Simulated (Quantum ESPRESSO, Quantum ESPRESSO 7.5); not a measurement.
# Tuning the work function of V(100)

Aim: how a monolayer of each of several elements shifts the work function of V(100).

Program: Quantum ESPRESSO 7.5. Level of theory: plane-wave DFT, LDA, GBRV ultrasoft pseudopotentials (geometry by pw.x at PBE, GBRV ultrasoft). Results are calculated unless marked as measured.

The experiments to compare with:

“Anisotropic work function of elemental crystals” (2019, arxiv:1902.07811) quotes from earlier work for V (polycrystalline sample, no single face): work function, loosely compared (polycrystalline sample, no single face) 4.3 eV.

Report form: the programs' logs are mostly left out.

## (1) Set-up

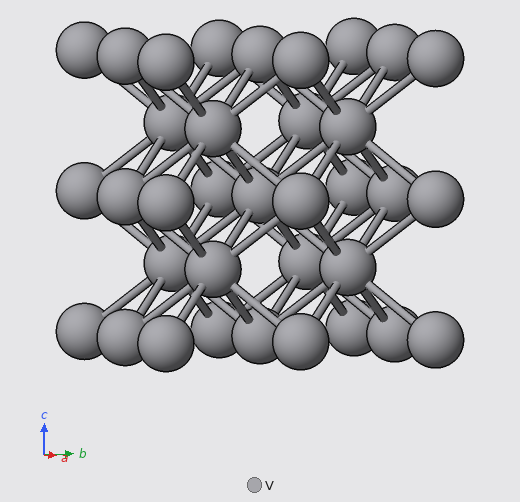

The cell as given, from the side, with the c axis up (vanadium grey). 2×2×1 cells are drawn. Some periodic images of atoms are drawn too.

The cell holds 5 atoms: 5 V. Its edges and angles: a = 3.020 Å, b = 3.020 Å, c = 22.040 Å, α = 90.0°, β = 90.0°, γ = 90.0°. It derives from V. Vacuum lies along c.

This is the clean slab. Each overlayer is one atom a surface cell, set on the top site and held there by symmetry.

This run has no spin polarisation, although V can carry a moment. A spin-polarised state was not tried and may lie lower.

## (2) Relaxation with pw.x, clean face, with nosym = False

A first try, with the settings that serve most slabs.

The input, clean.relax.try.in:

```
&control
  prefix = 'clean.relax'
  outdir = './out'
  pseudo_dir = './pseudo'
  nstep = 40
  forc_conv_thr = 0.001
  calculation = 'relax'
/
&system
  ibrav = 0
  nat = 5
  ntyp = 1
  ecutwfc = 40
  ecutrho = 200
  occupations = 'smearing'
  smearing = 'mv'
  degauss = 0.02
/
&electrons
  conv_thr = 1e-07
  mixing_beta = 0.4
  electron_maxstep = 120
  mixing_mode = 'local-TF'
/
&ions
/
ATOMIC_SPECIES
  V   50.9415  v_pbe_v1.4.uspp.F.UPF
CELL_PARAMETERS angstrom
  3.02000000000000 0.00000000000000 0.00000000000000
  0.00000000000000 3.02000000000000 0.00000000000000
  0.00000000000000 0.00000000000000 22.04000000000000
ATOMIC_POSITIONS crystal
  V   0.000000000000 0.000000000000 0.362976406534 0 0 0
  V   0.500000000000 0.500000000000 0.431488203267 0 0 0
  V   0.000000000000 0.000000000000 0.500000000000 0 0 0
  V   0.500000000000 0.500000000000 0.568511796733
  V   0.000000000000 0.000000000000 0.637023593466
K_POINTS automatic
  8 8 1 0 0 0
```

Command:

```
$ OMP_NUM_THREADS=1 mpirun -n 4 pw.x -nk 4 -in clean.relax.try.in > clean.relax.try.out
```

It took 49 s on 4 MPI ranks of Arm Neoverse V2, shared host; peak memory 0.56 GiB.

This try failed: “checkallsym (1): some of the original symmetry operations not satisfied”.

The message: “checkallsym (1): some of the original symmetry operations not satisfied”. The slab starts symmetric, and holding atoms on one side alone breaks that symmetry at the first step; without symmetry the check falls away, at the price of more k points.

## (3) Relaxation with pw.x, clean face

The run is repeated without symmetry.

The upper layers and the overlayer are relaxed in a plain periodic cell; the small field of the images is left in for this step. Atoms flagged 0 0 0 are held.

clean.relax.in is the input of step 2 with these lines changed:

```diff
@@ -17,2 +17,3 @@
   degauss = 0.02
+  nosym = .true.
 /
```

Command:

```
$ OMP_NUM_THREADS=1 mpirun -n 4 pw.x -nk 4 -in clean.relax.in > clean.relax.out
```

Run time: 11 min. Hardware: 4 MPI ranks; peak memory 0.63 GiB.

Step by step:

```csv
step,energy less that of the first step (eV),largest force (eV/Å)
1,0.0000,1.2546
2,-0.0455,1.1087
3,-0.0845,0.9328
4,-0.1242,0.6435
5,-0.1470,0.3994
6,-0.1505,0.3832
7,-0.1548,0.3455
8,-0.1603,0.2786
9,-0.1664,0.1739
10,-0.1700,0.0075
11,-0.1700,0.0002
```

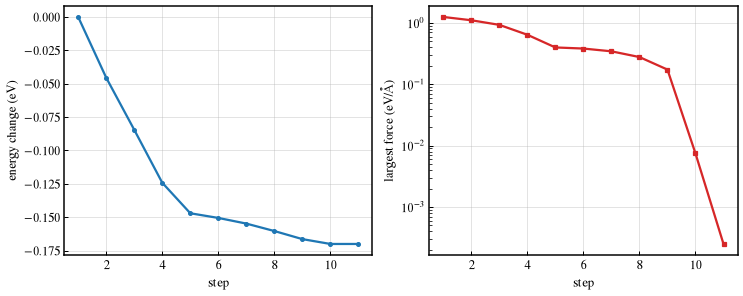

Energy and largest force along the relaxation.

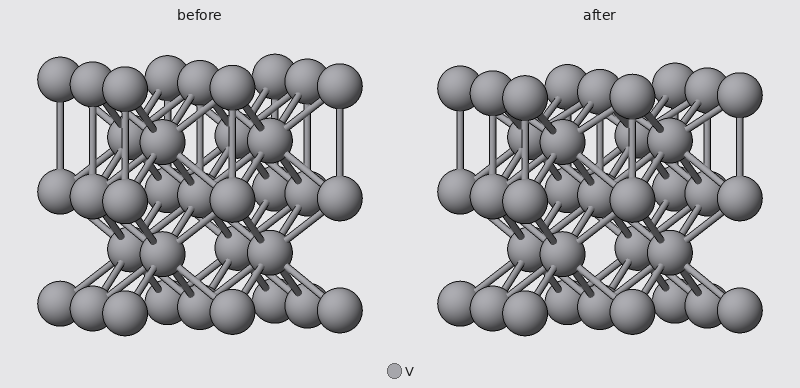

The structure before and after the relaxation, drawn at the same scale.

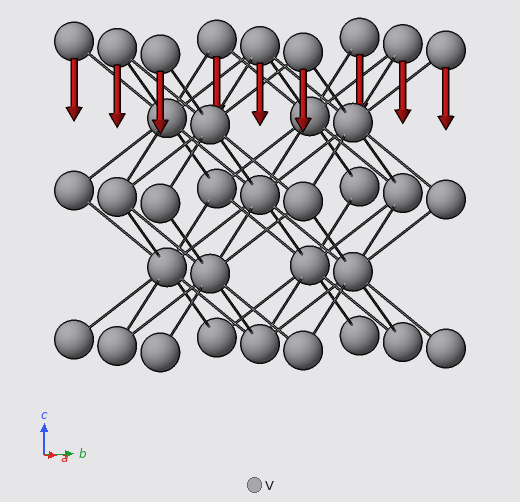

Displacements in the relaxation, exaggerated; the longest in the cell stands for 0.24 Å. 2×2×1 cells are drawn. Some periodic images of atoms are drawn too.

The atoms that moved most (Å):

```csv
atom,dx,dy,dz,length
V5,0.000,0.000,-0.240,0.240
```

The relaxed structure:

```cif
data_structure
_symmetry_space_group_name_H-M 'P 1'
_symmetry_Int_Tables_number 1
_cell_length_a 3.0200
_cell_length_b 3.0200
_cell_length_c 22.0400
_cell_angle_alpha 90.000
_cell_angle_beta 90.000
_cell_angle_gamma 90.000
_cell_volume 201.01
loop_
_atom_site_label
_atom_site_type_symbol
_atom_site_fract_x
_atom_site_fract_y
_atom_site_fract_z
_atom_site_occupancy
V1 V 0.00000 0.00000 0.36298 1
V2 V 0.50000 0.50000 0.43149 1
V3 V 0.00000 0.00000 0.50000 1
V4 V 0.50000 0.50000 0.56863 1
V5 V 0.00000 0.00000 0.62613 1
```

The relaxation lowers the energy by 34 meV an atom. On the free atoms the largest force ends at 0.000 eV/Å.

Numbers from this step:

```
free energy  : -9866.3005 eV
Fermi energy : 3.28 eV
```

## (4) SCF with pw.x, clean face

Open boundaries by another road: assume_isolated = 'esm' with bc1, the slab centred on z = 0.

Level of this step: plane-wave DFT, LDA, GBRV ultrasoft pseudopotentials (Quantum ESPRESSO 7.5).

The input, clean.esm.in:

```
&control
  prefix = 'clean.esm'
  outdir = './out'
  pseudo_dir = './pseudo'
  calculation = 'scf'
  tprnfor = .true.
/
&system
  ibrav = 0
  nat = 5
  ntyp = 1
  ecutwfc = 40
  ecutrho = 200
  occupations = 'smearing'
  smearing = 'mv'
  degauss = 0.02
  assume_isolated = 'esm'
  esm_bc = 'bc1'
/
&electrons
  conv_thr = 1e-07
  mixing_beta = 0.4
  electron_maxstep = 120
  mixing_mode = 'local-TF'
/
ATOMIC_SPECIES
  V   50.9415  v_lda_v1.4.uspp.F.UPF
CELL_PARAMETERS angstrom
  3.02000000000000 0.00000000000000 0.00000000000000
  0.00000000000000 3.02000000000000 0.00000000000000
  0.00000000000000 0.00000000000000 22.04000000000000
ATOMIC_POSITIONS crystal
  V   0.000000000000 0.000000000000 -0.131578177850
  V   0.500000000000 0.500000000000 -0.063066381050
  V   0.000000000000 0.000000000000 0.005445415650
  V   0.499999981100 0.500000024800 0.074071098850
  V   -0.000000043500 0.000000053400 0.131578177850
K_POINTS automatic
  8 8 1 0 0 0
```

Command:

```
$ OMP_NUM_THREADS=1 mpirun -n 4 pw.x -nk 4 -in clean.esm.in > clean.esm.out
```

It took 1.7 min on 4 MPI ranks; peak memory 0.58 GiB.

Numbers from this step:

| Property | Result |
| --- | --- |
| free energy | -9865.9311 eV |
| Fermi energy | -4.015 eV |
| vacuum line at the lower end of the cell, over the Fermi level | 4.078 eV |
| vacuum line at the upper end of the cell, over the Fermi level | 3.952 eV |

The potential energy, planar mean oscillates, so the rows of the table below give means over windows of 1.49 Å about each position, cut where the curve ends. Its maxima inside the range that stand out by 2 % of the span (Å: eV): -2.2: -5.62, -0.7: -5.69, 0.9: -5.58, 2.3: -9.78. Its minima: -2.9: -14.0, -1.4: -13.7, 0.1: -13.8, 1.6: -14.0, 2.9: -14.3.

Electrostatic potential energy of an electron; zero at the Fermi level. Potential energy, planar mean against z; means over each step:

```csv
z (Å),"potential energy, planar mean (eV)"
-10.28,4.08
-8.79,4.08
-7.29,4.07
-5.80,3.98
-4.31,1.83
-2.82,-9.59
-1.33,-9.72
0.16,-9.80
1.65,-10.7
3.14,-8.91
4.63,2.87
6.12,3.91
7.61,3.95
9.10,3.95
10.59,3.95
```

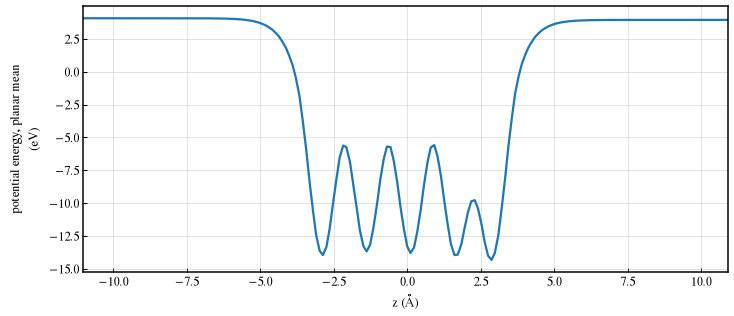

Potential energy, planar mean against z.

The vacuum levels are read from the outermost 0.7 Å of the cell on either side.

The run needed 50 iterations to bring the estimated error under 1e-07 Ry; the largest force on any atom, held or free, is 1.98 eV/Å.

Inside the slab this potential holds the local part of the pseudopotentials, which can be repulsive at the nuclei; only its value in the vacuum has a meaning of its own.

## (5) Projections on atomic orbitals, clean face

projwfc.x splits the states by atom and orbital; the spilling says how much the atomic basis misses.

The input, clean.pdos.in:

```
&projwfc
  prefix = 'clean.esm'
  outdir = './out'
  filpdos = 'clean.pdos'
  Emin = -12.015
  Emax = -0.015
  DeltaE = 0.1
  ngauss = 0
  degauss = 0.01
/
```

Command:

```
$ OMP_NUM_THREADS=1 mpirun -n 4 projwfc.x -in clean.pdos.in > clean.pdos.out
```

Run time: 1.1 s. Hardware: 4 MPI ranks; peak memory 0.09 GiB; 3.9 s of CPU time.

This step gave:

```
spilling of the projection : 0.0099
```

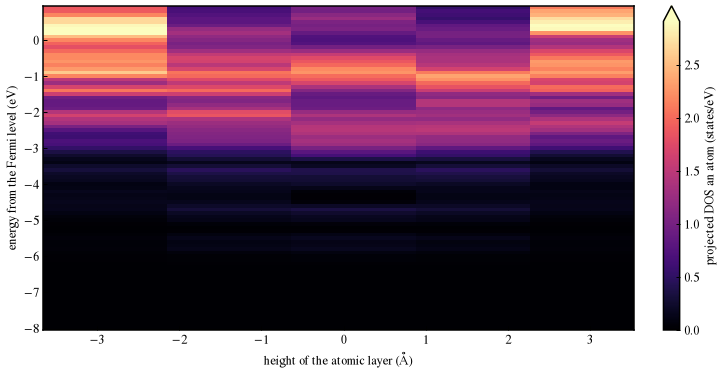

Projected DOS an atom over height of the atomic layer and energy from the Fermi level. Columns are the atomic layers from the bottom up.

The atomic orbitals miss 1.0 % of the occupied states; for empty states the projections can miss much more.

## (6) Relaxation with pw.x, F overlayer

Level of this step: plane-wave DFT, PBE, GBRV ultrasoft pseudopotentials (Quantum ESPRESSO 7.5).

System of this step: V(100), 5 layers, one monolayer of F on top sites. The cell holds 6 atoms: 5 V and 1 F. Cell: a = 3.020 Å, b = 3.020 Å, c = 25.040 Å, α = 90.0°, β = 90.0°, γ = 90.0°. It derives from V. Vacuum lies along c.

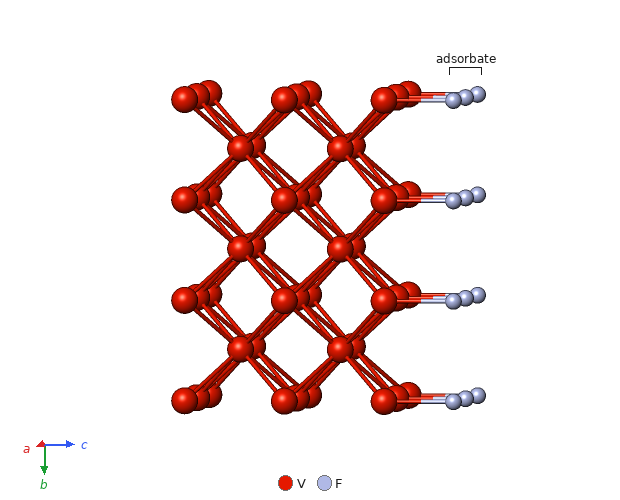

The cell of this step (vanadium red, fluorine light blue). 2×3×1 cells are drawn. Some periodic images of atoms are drawn too.

The input, F.relax.in:

```
&control
  prefix = 'F.relax'
  outdir = './out'
  pseudo_dir = './pseudo'
  nstep = 40
  forc_conv_thr = 0.001
  calculation = 'relax'
/
&system
  ibrav = 0
  nat = 6
  ntyp = 2
  ecutwfc = 40
  ecutrho = 200
  occupations = 'smearing'
  smearing = 'mv'
  degauss = 0.02
/
&electrons
  conv_thr = 1e-07
  mixing_beta = 0.4
  electron_maxstep = 120
  mixing_mode = 'local-TF'
/
&ions
/
ATOMIC_SPECIES
  V   50.9415  v_pbe_v1.4.uspp.F.UPF
  F   18.9984  f_pbe_v1.4.uspp.F.UPF
CELL_PARAMETERS angstrom
  3.02000000000000 0.00000000000000 0.00000000000000
  0.00000000000000 3.02000000000000 0.00000000000000
  0.00000000000000 0.00000000000000 25.04000000000000
ATOMIC_POSITIONS crystal
  V   0.000000000000 0.000000000000 0.331469648562 0 0 0
  V   0.500000000000 0.500000000000 0.391773162939 0 0 0
  V   0.000000000000 0.000000000000 0.452076677316 0 0 0
  V   0.500000000000 0.500000000000 0.512380191693
  V   0.000000000000 0.000000000000 0.572683706070
  F   0.000000000000 0.000000000000 0.656549520767
K_POINTS automatic
  8 8 1 0 0 0
```

Command:

```
$ OMP_NUM_THREADS=1 mpirun -n 4 pw.x -nk 4 -in F.relax.in > F.relax.out
```

It took 11 min on 4 MPI ranks; peak memory 0.68 GiB; 44 min of CPU time.

Relaxation path:

```csv
step,energy less that of the first step (eV),largest force (eV/Å)
1,0.0000,4.4004
2,-0.6577,3.5522
3,-1.0039,0.5414
4,-1.0184,0.5983
5,-1.0359,0.5124
6,-1.0541,0.3994
7,-1.0686,0.2777
8,-1.0744,0.4267
9,-1.0824,0.5007
10,-1.0928,0.4908
11,-1.1068,0.3232
12,-1.1115,0.0800
13,-1.1120,0.0108
```

The atoms that moved most (Å):

```csv
atom,dx,dy,dz,length
F6,0.000,0.000,-0.424,0.424
V5,0.000,0.000,-0.059,0.059
V4,0.000,0.000,-0.014,0.014
```

The relaxed structure:

```xyz
6
Lattice="3.0200 0.0000 0.0000 0.0000 3.0200 0.0000 0.0000 0.0000 25.0400" Properties=species:S:1:pos:R:3
V     0.0000    0.0000    8.3000
V     1.5100    1.5100    9.8100
V     0.0000    0.0000   11.3200
V     1.5100    1.5100   12.8162
V     0.0000    0.0000   14.2812
F     0.0000    0.0000   16.0164
```

The relaxation lowers the energy by 185 meV an atom. On the free atoms the largest force ends at 0.011 eV/Å.

This step gave:

- free energy: -10529.8055 eV
- Fermi energy: 1.604 eV

## (7) SCF with pw.x, F overlayer

Level of this step: plane-wave DFT, LDA, GBRV ultrasoft pseudopotentials (Quantum ESPRESSO 7.5).

The input, F.esm.in:

```
&control
  prefix = 'F.esm'
  outdir = './out'
  pseudo_dir = './pseudo'
  calculation = 'scf'
  tprnfor = .true.
/
&system
  ibrav = 0
  nat = 6
  ntyp = 2
  ecutwfc = 40
  ecutrho = 200
  occupations = 'smearing'
  smearing = 'mv'
  degauss = 0.02
  assume_isolated = 'esm'
  esm_bc = 'bc1'
/
&electrons
  conv_thr = 1e-07
  mixing_beta = 0.4
  electron_maxstep = 120
  mixing_mode = 'local-TF'
/
ATOMIC_SPECIES
  V   50.9415  v_lda_v1.4.uspp.F.UPF
  F   18.9984  f_lda_v1.4.uspp.F.UPF
CELL_PARAMETERS angstrom
  3.02000000000000 0.00000000000000 0.00000000000000
  0.00000000000000 3.02000000000000 0.00000000000000
  0.00000000000000 0.00000000000000 25.04000000000000
ATOMIC_POSITIONS crystal
  V   0.000000000000 0.000000000000 -0.154081934600
  V   0.500000000000 0.500000000000 -0.093778420300
  V   0.000000000000 0.000000000000 -0.033474905900
  V   0.500000000000 0.500000000000 0.026275567600
  V   0.000000000000 0.000000000000 0.084784503000
  F   0.000000000000 0.000000000000 0.154081934600
K_POINTS automatic
  8 8 1 0 0 0
```

Command:

```
$ OMP_NUM_THREADS=1 mpirun -n 4 pw.x -nk 4 -in F.esm.in > F.esm.out
```

Run time: 1.9 min. Hardware: 4 MPI ranks; peak memory 0.51 GiB.

This step gave:

```
free energy                                                    : -10528.5009 eV
Fermi energy                                                   : -5.876 eV
vacuum line at the lower end of the cell, over the Fermi level : 4.083 eV
vacuum line at the upper end of the cell, over the Fermi level : 7.668 eV
```

The potential energy, planar mean oscillates, so the rows of the table below give means over windows of 1.51 Å about each position, cut where the curve ends. Its maxima inside the range that stand out by 2 % of the span (Å: eV): -3.1: -5.60, -1.6: -5.61, -0.1: -5.71, 1.4: -6.38, 3.2: 2.24. Its minima: -3.8: -13.9, -2.3: -13.7, -0.8: -13.7, 0.7: -13.6, 2.1: -14.0, 3.8: -1.84.

Electrostatic potential energy of an electron; zero at the Fermi level. The potential energy, planar mean by z; means over each step:

```csv
z (Å),"potential energy, planar mean (eV)"
-11.76,4.08
-10.25,4.08
-8.74,4.08
-7.23,4.05
-5.72,3.19
-4.21,-7.75
-2.71,-9.71
-1.20,-9.73
0.31,-9.76
1.82,-10.1
3.33,-0.666
4.85,6.39
6.35,7.67
7.86,7.67
9.37,7.67
10.88,7.67
12.39,7.67
```

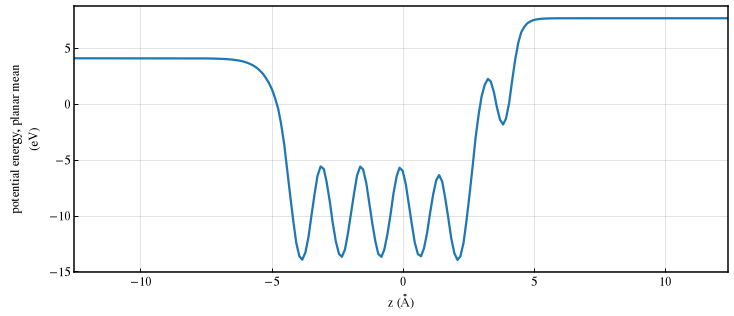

Potential energy, planar mean, plotted against z.

The covered face stands at 7.67 eV against 3.95 eV when clean.

Inside the slab this potential holds the local part of the pseudopotentials, which can be repulsive at the nuclei; only its value in the vacuum has a meaning of its own.

## (8) Projected density of states, F overlayer

The input, F.pdos.in:

```
&projwfc
  prefix = 'F.esm'
  outdir = './out'
  filpdos = 'F.pdos'
  Emin = -13.876
  Emax = -1.876
  DeltaE = 0.1
  ngauss = 0
  degauss = 0.01
/
```

Command:

```
$ OMP_NUM_THREADS=1 mpirun -n 4 projwfc.x -in F.pdos.in > F.pdos.out
```

Run time: 1.2 s. Hardware: 4 MPI ranks; peak memory 0.09 GiB; 4.4 s of CPU time.

This step gave:

```
spilling of the projection : 0.0095
```

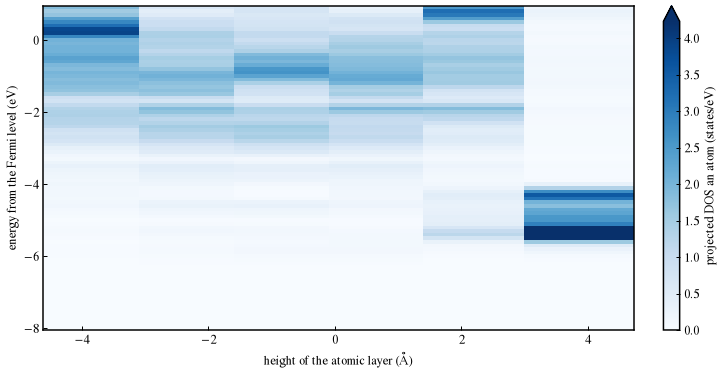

Projected DOS an atom over height of the atomic layer and energy from the Fermi level. Columns are the atomic layers from the bottom up.

The atomic orbitals miss 0.9 % of the occupied states; for empty states the projections can miss much more.

## (9) Relaxation with pw.x, Br overlayer

Level of this step: plane-wave DFT, PBE, GBRV ultrasoft pseudopotentials (Quantum ESPRESSO 7.5).

System of this step: V(100), 5 layers, one monolayer of Br on top sites. The cell holds 6 atoms: 5 V and 1 Br. Cell: a = 3.020 Å, b = 3.020 Å, c = 25.040 Å, α = 90.0°, β = 90.0°, γ = 90.0°. It derives from V. Vacuum lies along c.

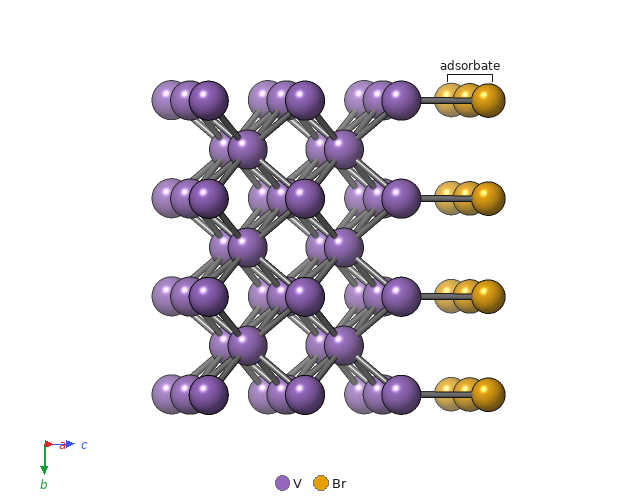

The cell of this step (vanadium purple, bromine orange). 2×3×1 cells are drawn. Some periodic images of atoms are drawn too.

The input, Br.relax.in:

```
&control
  prefix = 'Br.relax'
  outdir = './out'
  pseudo_dir = './pseudo'
  nstep = 40
  forc_conv_thr = 0.001
  calculation = 'relax'
/
&system
  ibrav = 0
  nat = 6
  ntyp = 2
  ecutwfc = 40
  ecutrho = 200
  occupations = 'smearing'
  smearing = 'mv'
  degauss = 0.02
/
&electrons
  conv_thr = 1e-07
  mixing_beta = 0.4
  electron_maxstep = 120
  mixing_mode = 'local-TF'
/
&ions
/
ATOMIC_SPECIES
  V   50.9415  v_pbe_v1.4.uspp.F.UPF
  Br  79.9040  br_pbe_v1.4.uspp.F.UPF
CELL_PARAMETERS angstrom
  3.02000000000000 0.00000000000000 0.00000000000000
  0.00000000000000 3.02000000000000 0.00000000000000
  0.00000000000000 0.00000000000000 25.04000000000000
ATOMIC_POSITIONS crystal
  V   0.000000000000 0.000000000000 0.331469648562 0 0 0
  V   0.500000000000 0.500000000000 0.391773162939 0 0 0
  V   0.000000000000 0.000000000000 0.452076677316 0 0 0
  V   0.500000000000 0.500000000000 0.512380191693
  V   0.000000000000 0.000000000000 0.572683706070
  Br  0.000000000000 0.000000000000 0.681709265176
K_POINTS automatic
  8 8 1 0 0 0
```

Command:

```
$ OMP_NUM_THREADS=1 mpirun -n 4 pw.x -nk 4 -in Br.relax.in > Br.relax.out
```

Elapsed: 13 min, on 4 MPI ranks; peak memory 0.66 GiB.

Relaxation path:

```csv
step,energy less that of the first step (eV),largest force (eV/Å)
1,0.0000,1.2272
2,-0.0404,1.2235
3,-0.0831,1.2123
4,-0.1435,1.1748
5,-0.2250,1.0522
6,-0.3100,0.5770
7,-0.3180,0.7245
8,-0.3293,0.3403
9,-0.3352,0.2810
10,-0.3416,0.2345
11,-0.3512,0.2208
12,-0.3635,0.1946
13,-0.3771,0.1719
14,-0.3864,0.1172
15,-0.3869,0.0851
16,-0.3872,0.0476
17,-0.3873,0.0095
```

The atoms that moved most (Å):

```csv
atom,dx,dy,dz,length
Br6,0.000,0.000,-0.479,0.479
V5,0.000,0.000,-0.088,0.088
```

The relaxation lowers the energy by 65 meV an atom. On the free atoms the largest force ends at 0.009 eV/Å.

Numbers from this step:

| Property | Result |
| --- | --- |
| free energy | -10504.8799 eV |
| Fermi energy | 3.134 eV |

(Part 1 of 2 ends here.)

[Logs are printed without paths, hosts, clocks, repeated set-up lines and the standing remarks that a program may print on its own settings, such as how far it seeks lower states.]

[Hosts, paths, dates, database ids (printed as entryN), source tags and the programs' standing remarks are cut or masked in the printed files.]

[Maps of the electrostatic potential energy from the unnamed code leave out the sawtooth potential of an applied field or a dipole correction, so their vacuum need not be flat; planar profiles and work functions include it.]
